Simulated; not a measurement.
# The substitutional impurity Tl_Al in AlN (F-43m) at charge −2

How does the lattice of AlN (F-43m) respond to Tl_Al at charge −2, and which states lie at the filling edge? The model is a cell of 54 host atoms with 1 Al taken out and 1 Tl put in.

Calculated with an electronic-structure code; plane-wave PAW DFT, r2SCAN; relaxation and single points of a defect supercell at fixed charge in a uniform background.

## 1. Set-up

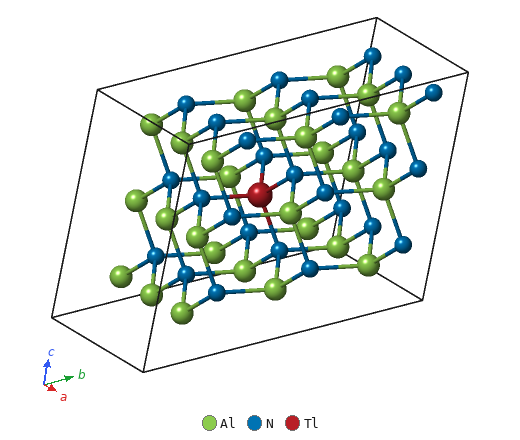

Start, viewed slightly off an axis; aluminium green, nitrogen blue, thallium red.

The cell holds 54 atoms: 26 Al, 27 N and 1 Tl. Its edges and angles: a = 9.269 Å, b = 9.269 Å, c = 9.269 Å, α = 60.0°, β = 60.0°, γ = 60.0°. It derives from AlN (space group F-43m). Nearest the centre at fractional (0.333, 0.667, 0.667): Tl35 at 0.00 Å, N34 at 1.89 Å, N30 at 1.89 Å, N18 at 1.89 Å, N36 at 1.89 Å, Al23 at 3.09 Å, Al31 at 3.09 Å, Al5 at 3.09 Å. The cell carries charge −2.

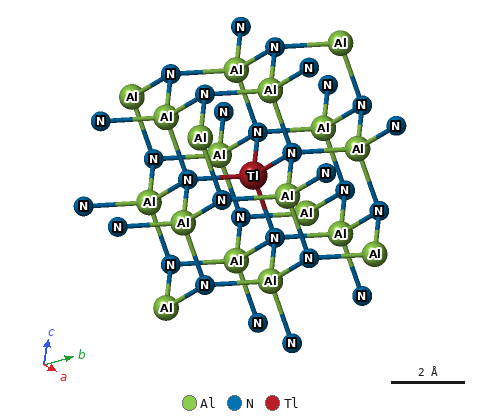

The atoms within 5 Å of the centre.

As a file:

```xyz
54
Lattice="0.0000 6.5542 6.5542 6.5542 0.0000 6.5542 6.5542 6.5542 0.0000" Properties=species:S:1:pos:R:3 pbc="T T T"
Al    0.0000    0.0000    0.0000
N     1.0924    1.0924    1.0924
Al    2.1847    2.1847    0.0000
N     3.2771    3.2771    1.0924
Al    4.3695    4.3695    0.0000
N     5.4618    5.4618    1.0924
Al    2.1847    0.0000    2.1847
N     3.2771    1.0924    3.2771
Al    4.3695    2.1847    2.1847
N     5.4618    3.2771    3.2771
Al    6.5542    4.3695    2.1847
N     7.6466    5.4618    3.2771
Al    4.3695    0.0000    4.3695
N     5.4618    1.0924    5.4618
Al    6.5542    2.1847    4.3695
N     7.6466    3.2771    5.4618
Al    8.7389    4.3695    4.3695
N     9.8313    5.4618    5.4618
Al    0.0000    2.1847    2.1847
N     1.0924    3.2771    3.2771
Al    2.1847    4.3695    2.1847
N     3.2771    5.4618    3.2771
Al    4.3695    6.5542    2.1847
N     5.4618    7.6466    3.2771
Al    2.1847    2.1847    4.3695
N     3.2771    3.2771    5.4618
Al    4.3695    4.3695    4.3695
N     5.4618    5.4618    5.4618
Al    6.5542    6.5542    4.3695
N     7.6466    7.6466    5.4618
Al    4.3695    2.1847    6.5542
N     5.4618    3.2771    7.6466
Al    6.5542    4.3695    6.5542
N     7.6466    5.4618    7.6466
Tl    8.7389    6.5542    6.5542
N     9.8313    7.6466    7.6466
Al    0.0000    4.3695    4.3695
N     1.0924    5.4618    5.4618
Al    2.1847    6.5542    4.3695
N     3.2771    7.6466    5.4618
Al    4.3695    8.7389    4.3695
N     5.4618    9.8313    5.4618
Al    2.1847    4.3695    6.5542
N     3.2771    5.4618    7.6466
Al    4.3695    6.5542    6.5542
N     5.4618    7.6466    7.6466
Al    6.5542    8.7389    6.5542
N     7.6466    9.8313    7.6466
Al    4.3695    4.3695    8.7389
N     5.4618    5.4618    9.8313
Al    6.5542    6.5542    8.7389
N     7.6466    7.6466    9.8313
Al    8.7389    8.7389    8.7389
N     9.8313    9.8313    9.8313
```

The host's dielectric constants go in as inputs: 4.64 for the electrons alone, 8.51 with the ions, computed on the host (DFPT, PBEsol, on the r2SCAN cell), and a cell off the functional's own equilibrium shifts the ionic part.

The cell's shortest repeat is 9.3 Å.

The run is spin-polarised, with the moment locked to 2 μB.

## 2. Geometry, r2SCAN

Random displacements of about 0.05 Å break the site symmetry at the start, so that the relaxation can reach a distorted minimum if there is one. Forces are taken at one point at (¼, ¼, ¼). The cell holds 2 electrons more than the neutral one, with a uniform background that keeps it neutral on the whole. The moment is locked at 2 μB to get this spin state; other moments, where tried, are runs of their own.

Input file qm2_M2.relax/input.yaml:

```yaml
crystal:
  lattice:
    - [0.0, 6.55418986, 6.55418986]
    - [6.55418986, 0.0, 6.55418986]
    - [6.55418986, 6.55418986, 0.0]
  atoms:
    - { symbol: Al, position: [0.0, 0.0, 0.0] }
    - { symbol: "N", position: [0.08333333, 0.08333333, 0.08333333] }
    - { symbol: Al, position: [0.0, 0.0, 0.33333333] }
    - { symbol: "N", position: [0.08333333, 0.08333333, 0.41666667] }
    - { symbol: Al, position: [0.0, 0.0, 0.66666667] }
    - { symbol: "N", position: [0.08333333, 0.08333333, 0.75] }
    - { symbol: Al, position: [0.0, 0.33333333, 0.0] }
    - { symbol: "N", position: [0.08333333, 0.41666667, 0.08333333] }
    - { symbol: Al, position: [0.0, 0.33333333, 0.33333333] }
    - { symbol: "N", position: [0.08333333, 0.41666667, 0.41666667] }
    - { symbol: Al, position: [0.0, 0.33333333, 0.66666667] }
    - { symbol: "N", position: [0.08333333, 0.41666667, 0.75] }
    - { symbol: Al, position: [0.0, 0.66666667, 0.0] }
    - { symbol: "N", position: [0.08333333, 0.75, 0.08333333] }
    - { symbol: Al, position: [0.0, 0.66666667, 0.33333333] }
    - { symbol: "N", position: [0.08333333, 0.75, 0.41666667] }
    - { symbol: Al, position: [0.0, 0.66666667, 0.66666667] }
    - { symbol: "N", position: [0.08333333, 0.75, 0.75] }
    - { symbol: Al, position: [0.33333333, 0.0, 0.0] }
    - { symbol: "N", position: [0.41666667, 0.08333333, 0.08333333] }
    - { symbol: Al, position: [0.33333333, 0.0, 0.33333333] }
    - { symbol: "N", position: [0.41666667, 0.08333333, 0.41666667] }
    - { symbol: Al, position: [0.33333333, 0.0, 0.66666667] }
    - { symbol: "N", position: [0.41666667, 0.08333333, 0.75] }
    - { symbol: Al, position: [0.33333333, 0.33333333, 0.0] }
    - { symbol: "N", position: [0.41666667, 0.41666667, 0.08333333] }
    - { symbol: Al, position: [0.33333333, 0.33333333, 0.33333333] }
    - { symbol: "N", position: [0.41666667, 0.41666667, 0.41666667] }
    - { symbol: Al, position: [0.33333333, 0.33333333, 0.66666667] }
    - { symbol: "N", position: [0.41666667, 0.41666667, 0.75] }
    - { symbol: Al, position: [0.33333333, 0.66666667, 0.0] }
    - { symbol: "N", position: [0.41666667, 0.75, 0.08333333] }
    - { symbol: Al, position: [0.33333333, 0.66666667, 0.33333333] }
    - { symbol: "N", position: [0.41666667, 0.75, 0.41666667] }
    - { symbol: Tl, position: [0.33333333, 0.66666667, 0.66666667] }
    - { symbol: "N", position: [0.41666667, 0.75, 0.75] }
    - { symbol: Al, position: [0.66666667, 0.0, 0.0] }
    - { symbol: "N", position: [0.75, 0.08333333, 0.08333333] }
    - { symbol: Al, position: [0.66666667, 0.0, 0.33333333] }
    - { symbol: "N", position: [0.75, 0.08333333, 0.41666667] }
    - { symbol: Al, position: [0.66666667, 0.0, 0.66666667] }
    - { symbol: "N", position: [0.75, 0.08333333, 0.75] }
    - { symbol: Al, position: [0.66666667, 0.33333333, 0.0] }
    - { symbol: "N", position: [0.75, 0.41666667, 0.08333333] }
    - { symbol: Al, position: [0.66666667, 0.33333333, 0.33333333] }
    - { symbol: "N", position: [0.75, 0.41666667, 0.41666667] }
    - { symbol: Al, position: [0.66666667, 0.33333333, 0.66666667] }
    - { symbol: "N", position: [0.75, 0.41666667, 0.75] }
    - { symbol: Al, position: [0.66666667, 0.66666667, 0.0] }
    - { symbol: "N", position: [0.75, 0.75, 0.08333333] }
    - { symbol: Al, position: [0.66666667, 0.66666667, 0.33333333] }
    - { symbol: "N", position: [0.75, 0.75, 0.41666667] }
    - { symbol: Al, position: [0.66666667, 0.66666667, 0.66666667] }
    - { symbol: "N", position: [0.75, 0.75, 0.75] }
  host:
    repeats: [3, 3, 3]
    atoms:
      - { symbol: Al, position: [0.0, 0.0, 0.0] }
      - { symbol: "N", position: [0.25, 0.25, 0.25] }
total_charge: -2
basis:
  ecutwfc: 500
  xc_grid: 2
hamiltonian:
  xc: r2scan
  pseudopotentials: { kind: paw, paw: { folder: soft_1 } }
kpoints:
  mp_grid: { grid: [1, 1, 1], shift: [0.25, 0.25, 0.25] }
magnetization:
  spin_polarized: true
  initial_magnetization: 2
  spin_locking: { lock_magnetization: hard }
scf:
  occupations: { method: fixed }
  max_iter: 80
output:
  forces: true
  charged_corrections:
    epsilon: 4.64
    static_epsilon: 8.51
    defect_position: [0.333333, 0.666667, 0.666667]
relax:
  f_tol: 0.02
  max_steps: 80
  random_displacement: { amplitude: 0.05, seed: 3814 }
checkpoint:
  write: "../qm2_M2.relax.run"
  compress: false
  write_wavefunctions: true
  write_every: 100000
```

Run with:

```
> dft run input.yaml --threads 4 --pin off --max-ram 7536MiB --backend cpu --events-out ev --progress --plain --runs-dir out
```

Numbers of over 12 decimals in the logs are rounded to 6 here.

The log of the run:

```text
[... repeated set-up lines and file paths are left out, and long positions are rounded to six places ...]
Warning: This run holds its total moment fixed (magnetization.spin_locking.lock_magnetization: hard) and mixes its density by anderson or broyden (scf.mixing.algorithm, typed or taken by auto). [...]
Engine: dft, x86_64-unknown-linux-gnu
Pseudopotentials: kind: paw
Pseudopotential: Al, paw, valence charge 3, recommended cutoff 500 eV (meta_gga), soft_1/Al.paw
Pseudopotential: N, paw, valence charge 5, recommended cutoff 500 eV (meta_gga), soft_1/N.paw
Pseudopotential: Tl, paw, valence charge 13, recommended cutoff 500 eV (meta_gga), soft_1/Tl.paw
Functional definition: r2SCAN
  parameter k0 = 0.174
  parameter k1 = 0.065
  parameter a1 = 4.9479
  exchange = r2scan_x(k0 = k0, k1 = k1, a1 = a1)
  correlation = r2scan_c
Crystal: 54 atoms, lattice volume = 563.102 Å³
Basis set: ecut = 500 eV, 14331 PW (Γ), exchange–correlation on 144×144×144 points (8 copies of the dense FFT grid, shifted against one another)
Bands: 169, of which v1, the nominal top of the filled ones, is band 114 counted from 1 (113 counted from 0)
Symmetry: 1 space group operations
k-points: 1
Non-local potential: Al, projectors of the file, l = 0: 2, l = 1: 2, l = 2: 1
Non-local potential: N, projectors of the file, l = 0: 2, l = 1: 2, l = 2: 1
Non-local potential: Tl, projectors of the file, l = 0: 2, l = 1: 2, l = 2: 2, l = 3: 1
PAW form: soft (Blöchl's): semilocal exchange-correlation on the pseudo side does not see the compensation charge
PAW frozen core: Al, regenerated for the run's functional (the file was generated under x = pbe(κ = 0.804, μ = 0.219515), c = pbe(β = 0.066725))
PAW frozen core: N, regenerated for the run's functional (the file was generated under x = pbe(κ = 0.804, μ = 0.219515), c = pbe(β = 0.066725))
PAW frozen core: Tl, regenerated for the run's functional (the file was generated under x = pbe(κ = 0.804, μ = 0.219515), c = pbe(β = 0.066725))
PAW one-centre angular grid: Al, 302 points (default); XC on 160 Gauss nodes
PAW one-centre angular grid: N, 302 points (default); XC on 160 Gauss nodes
PAW one-centre angular grid: Tl, 590 points (default); XC on 160 Gauss nodes
Initial density: superposition of atomic densities (chi_scale 0.1, normalization cell, long waves kept (reshape's long-wave potential 0.27 eV rms))
Starting moments: Σ|m| = 2 μB on 54 of 54 sites
Initial wavefunctions: pseudopotential atomic-orbital guess
Functional: x = r2scan, c = r2scan; τ floored in thin density (d = 2e-4 eV/Å³)
SCF iter   1: F=—  HF=-35972.972848 eV  |F-HF|=—  |Δ(HF+E_count)|=         —  Δρ=6.34e-2 (↑6.18e-2 ↓6.34e-2)  dr2=1.10e2  dr2_τ=3.52e0  dr2_m=3.08e-2  M=2.000 μB ∫|m|=2.001 μB  β_m=1.20  ethr=3.10e-3  ⟨swp⟩=5.0  Hψ=1172  notcnv=0  defer=102
preconditioner: auto → Resta (q_TF=auto, 2.347 Å⁻¹)  ε∞=3.3  [insulator: Δε(μ)=0.097 eV  Ē_g=15.470 eV  n_scr=112 (ndim 8)  ℏωp=23.6 eV  f_vac=0.000  ε∞_Penn≈3.3]
spin=Collinear: Resta preconditioning applied to the charge; magnetization (m = ρ↑ − ρ↓) channel mixes plain (no charge-response kernel on spin).
SCF iter   2: F=—  HF=-35953.043274 eV  |F-HF|=—  |Δ(HF+E_count)|=    1.99e1  Δρ=3.33e-2 (↑3.33e-2 ↓3.33e-2)  dr2=3.08e1  dr2_τ=2.37e-1  dr2_m=2.08e-3  M=2.000 μB ∫|m|=2.088 μB  β_m=1.20  ethr=3.10e-3  ⟨swp⟩=3.0  Hψ=600  notcnv=0  defer=104  κ⁻¹=1.0e0(r=1)
SCF iter   3: F=—  HF=-35949.772820 eV  |F-HF|=—  |Δ(HF+E_count)|=    3.27e0  Δρ=1.72e-2 (↑1.72e-2 ↓1.70e-2)  dr2=3.95e0  dr2_τ=4.30e-2  dr2_m=2.07e-3  M=2.000 μB ∫|m|=2.142 μB  β_m=1.20  ethr=3.10e-3  ⟨swp⟩=2.5  Hψ=536  notcnv=0  defer=104  κ⁻¹=6.4e-2(r=2)
SCF iter   4: F=—  HF=-35950.197718 eV  |F-HF|=—  |Δ(HF+E_count)|=   4.25e-1  Δρ=1.15e-2 (↑1.15e-2 ↓1.13e-2)  dr2=1.46e0  dr2_τ=2.13e-2  dr2_m=2.66e-4  M=2.000 μB ∫|m|=2.149 μB  β_m=1.20  ethr=1.73e-3  ⟨swp⟩=2.0  Hψ=359  notcnv=0  defer=105  κ⁻¹=6.2e-3(r=3)
SCF iter   5: F=—  HF=-35950.326806 eV  |F-HF|=—  |Δ(HF+E_count)|=   1.29e-1  Δρ=1.47e-3 (↑1.35e-3 ↓1.47e-3)  dr2=2.42e-2  dr2_τ=6.65e-4  dr2_m=1.15e-3  M=2.000 μB ∫|m|=2.166 μB  β_m=1.20  ethr=6.40e-4  ⟨swp⟩=3.0  Hψ=444  notcnv=0  defer=104  κ⁻¹=1.7e-4(r=4)
SCF iter   6: F=—  HF=-35950.337210 eV  |F-HF|=—  |Δ(HF+E_count)|=   1.04e-2  Δρ=9.07e-4 (↑9.07e-4 ↓8.30e-4)  dr2=1.13e-2  dr2_τ=1.64e-4  dr2_m=1.31e-4  M=2.000 μB ∫|m|=2.149 μB  β_m=1.20  ethr=1.06e-5  ⟨swp⟩=3.0  Hψ=476  notcnv=0  defer=106  κ⁻¹=7.6e-5(r=5)
SCF iter   7: F=—  HF=-35950.338542 eV  |F-HF|=—  |Δ(HF+E_count)|=   1.33e-3  Δρ=5.49e-4 (↑5.31e-4 ↓5.49e-4)  dr2=4.20e-3  dr2_τ=6.87e-5  dr2_m=1.71e-5  M=2.000 μB ∫|m|=2.147 μB  β_m=1.20  ethr=4.94e-6  ⟨swp⟩=2.5  Hψ=440  notcnv=0  defer=106  κ⁻¹=2.8e-5(r=6)
SCF iter   8: F=—  HF=-35950.339536 eV  |F-HF|=—  |Δ(HF+E_count)|=   9.94e-4  Δρ=2.41e-4 (↑2.41e-4 ↓2.11e-4)  dr2=8.69e-4  dr2_τ=7.98e-6  dr2_m=3.67e-5  M=2.000 μB ∫|m|=2.144 μB  β_m=1.20  ethr=1.84e-6  ⟨swp⟩=2.5  Hψ=511  notcnv=0  defer=106  κ⁻¹=7.7e-6(r=7)
SCF iter   9: F=—  HF=-35950.339895 eV  |F-HF|=—  |Δ(HF+E_count)|=   3.60e-4  Δρ=1.58e-4 (↑1.58e-4 ↓1.37e-4)  dr2=6.23e-4  dr2_τ=3.71e-6  dr2_m=1.19e-5  M=2.000 μB ∫|m|=2.143 μB  β_m=1.20  ethr=3.81e-7  ⟨swp⟩=2.0  Hψ=406  notcnv=0  defer=106  κ⁻¹=1.2e-6(r=8)
[...]
relax step   6: F+E_penalty+E_count = -35956.15228000 eV  Δ(F+E_penalty+E_count) = -1.722e-3 eV  max|allowed force component| = 2.587e-2 eV/Å  Δτ_max = 0.0061 Å  (8 SCF iters, accepted)
[...]
relax step   7: F+E_penalty+E_count = -35956.15249285 eV  Δ(F+E_penalty+E_count) = -2.129e-4 eV  max|allowed force component| = 1.422e-2 eV/Å  Δτ_max = 0.0036 Å  (7 SCF iters, accepted)
NSCF: frozen V_eff on 1 k-points
the band table was solved once a step of the walk had ended and its energy, with any forces and stress, was formed, with the checks that follow a solve (1900 applications of the Hamiltonian). They found nothing against the state; [...]
iter 1 solved again at ethr=2.08e-11 eV; its pass at ethr=3.10e-3 eV (dr2=4.75e-8 eV) is discarded
SCF iter   1: F=—  HF=-35956.152493 eV  |F-HF|=—  |Δ(HF+E_count)|=         —  Δρ=1.76e-6 (↑1.63e-6 ↓1.76e-6)  dr2=4.75e-8  dr2_τ=3.73e-10  dr2_m=4.24e-10  M=2.000 μB ∫|m|=2.206 μB  β_m=1.20  ethr=2.08e-11  ⟨swp⟩=1.0  Hψ=944  notcnv=0
SCF iter   2: F=-35956.152493 eV  HF=-35956.152493 eV  |F-HF|=6.24e-9  |Δ(HF+E_count)|=   7.01e-9  Δρ=1.23e-6 (↑1.18e-6 ↓1.23e-6)  dr2=2.49e-8  dr2_τ=1.55e-10  dr2_m=3.87e-11  M=2.000 μB ∫|m|=2.206 μB  ethr=2.08e-11  ⟨swp⟩=3.0  Hψ=577  notcnv=0
SCF 8 converged in 2 iterations: F = -35956.152493 eV  dr2 = 2.49e-8
NSCF: frozen V_eff on 1 k-points
the band table was solved once a step of the walk had ended and its energy, with any forces and stress, was formed, with the checks that follow a solve (1289 applications of the Hamiltonian). They found nothing against the state; [...]
SCF converged after 2 iterations
Stability not checked: this state was not tested for a lower state beside it, because the mixer in use, unlike msr1, does not test its closes by its own steps (another_mixer; see scf.mixing.algorithm and scf.lower_state_search)
Magnetization: 2.0000 μB (115.0000 up, 113.0000 down)
Absolute magnetization: 2.1984 μB (∫|ρ↑−ρ↓|, with the PAW one-centre terms)
Spin contamination: 0.0080 ħ² per cell (⟨S²⟩ above its minimum at these occupations)
Per-site moments (μB) at R_I (Å): [(0.00237102, 0.767945), (0.00355688, 0.778839), (0.00228676, 0.770404), [... 51 left out ...]
Free energy (F): -35956.152493 eV
Harris-Foulkes:  -35956.152493 eV  (|F-HF|=6.24e-9)
Internal energy: -35956.152493 eV  (E = F + TS)
E sigma→0 (E₀):  -35956.152493 eV
Fermi energy:    11.150971 (↑ 11.150971, ↓ 8.000754) eV
--- Per-component energies (eV) ---
  E_band       = 390.354511
  E_kinetic    = 4562.852448
  E_local      = -6665.512681  (includes V_loc(G=0)·N_el)
  E_nonlocal   = 1493.880873
  E_hartree    = 2528.750922
  E_xc         = -2761.568381
  E_vxc        = -3317.897924  (∫ρ·V_xc dr)
  E_paw        = -26081.654212  (= ΣΔE_a)
  E_vpaw       = -919.815056  (= ΣTr[D̂ρ^β])
  E_aug_tail   = -0.000160  (compensation charges beyond the density's cutoff)
  E_vtau       = 179.345088  (kinetic-family band-sum trace: ∫τ·v_τ [+ j·A + Jᵃ·Aᵃ] dr)
  E_ewald      = -9031.579794
  E_core_change = -1.321507  (= ΣΔE_core)
  E_smearing   = -0.000000  (= −TS)
  E_closure    = 0.000000  (closes the sum)
  E_deformation_potential = -35.137511  (in the stress; not in F)
  Σ components = -35956.152493   (vs F -35956.152493, Δ=0.00e0)
--- Forces (eV/Å), atoms counted from 1 ---
  atom   1  Al    -0.00069452    -0.00126209    -0.00031389
  atom   2  N      0.00087047    -0.00208085    -0.00129875
  [... 2 atoms left out ...]
  atom   5  Al     0.00261780    -0.00097973     0.00247684
  [... 7 atoms left out ...]
  atom  13  Al     0.00211675    -0.00228248    -0.00022417
  [... 4 atoms left out ...]
  atom  18  N     -0.01427070     0.00563518    -0.00277923
  [... 4 atoms left out ...]
  atom  23  Al    -0.00152253    -0.00197522    -0.00392612
  [... 6 atoms left out ...]
  atom  30  N      0.00609069    -0.01224439    -0.00406123
  atom  31  Al    -0.00507377    -0.00291095    -0.00139134
  [... 2 atoms left out ...]
  atom  34  N     -0.00074912    -0.00388120    -0.00579630
  atom  35  Tl    -0.00025645    -0.00017812    -0.00491572
  atom  36  N      0.01009187     0.00985509     0.01020751
  [... 16 atoms left out ...]
  atom  53  Al    -0.00289967    -0.00354001    -0.00541925
  [... 1 atom left out ...]
  max |Σ_I F_I| component: 9.53e-3 eV/Å
--- Charged-cell corrections in eV (Makov–Payne, q = -2.000 e, ε = 8.510) ---
  F (periodic)     = -35956.152493  (uncorrected; the corrections below are reported, never added to it)
  E_corr1          = +1.183667  (monopole, q²α_M/2εL)
  F Makov-Payne    = -35954.968826  (F + E_corr1; no measured alignment; for a localised charge, not one spread in a band: unchecked)
  no potential alignment in this run, which stands beside a crystal: run the host's input off dft write-host-input, and read the two finished runs by dft place-levels (neither reads a slab, a wire or a sheet, whose cell leaves a vacuum)
--- Band table (eV) ---
  k-point 0 ↑: bands = ["-8.6747", "-7.9254", "-7.5353", "-7.5182", [... 161 left out ...] "18.8781", "19.0037", "19.0357", "19.2065"]
  k-point 0 ↓: bands = ["-8.6285", "-7.8759", "-7.5022", "-7.4705", [... 161 left out ...] "18.9539", "19.0544", "19.1076", "19.2544"]
--- Relaxed structure (7 steps of the walk, 7 accepted, 0 SCFs on fresh bases) ---
  F+E_penalty+E_count = -35956.15249285 eV   max|allowed force component| = 1.422e-2 eV/Å
  atoms:
    - { symbol: Al, position: [0.001769, -0.001116, -0.000353] }
    - { symbol: N, position: [0.083902, 0.083282, 0.083291] }
    [... 2 atoms left out ...]
    - { symbol: Al, position: [-0.008723, 0.015483, 0.663128] }
    [... 7 atoms left out ...]
    - { symbol: Al, position: [-0.002648, 0.667090, 0.000854] }
    [... 4 atoms left out ...]
    - { symbol: N, position: [0.039037, 0.770329, 0.761680] }
    [... 4 atoms left out ...]
    - { symbol: Al, position: [0.334527, 0.002488, 0.667999] }
    [... 6 atoms left out ...]
    - { symbol: N, position: [0.437842, 0.371558, 0.761654] }
    - { symbol: Al, position: [0.334278, 0.666716, 0.002309] }
    [... 2 atoms left out ...]
    - { symbol: N, position: [0.430125, 0.762523, 0.377505] }
    - { symbol: Tl, position: [0.332286, 0.664788, 0.669797] }
    - { symbol: N, position: [0.432061, 0.764457, 0.763630] }
    [... 16 atoms left out ...]
    - { symbol: Al, position: [0.670093, 0.666923, 0.668007] }
    [... 1 atom left out ...]
```

Elapsed: 2.7 min, on 4 threads of Intel Xeon Platinum 8259CL at 2.50GHz (Skylake/Cascade Lake), shared host; peak memory 1.9 GiB; 10 min of CPU time.

(Continued in part 2 of 2.)

[Logs are printed without paths, hosts, clocks, repeated set-up lines and the standing remarks that a program may print on its own settings, such as how far it seeks lower states.]

[Hosts, paths, dates, database ids (printed as entryN), source tags and the programs' standing remarks are cut or masked in the printed files.]

[A defect's name tells the site on which it was built; relaxed atoms can leave that site.]

[For some hosts the program warned that the k-mesh of the response run may be too coarse for force constants and the static dielectric constant; such warnings are not shown here.]
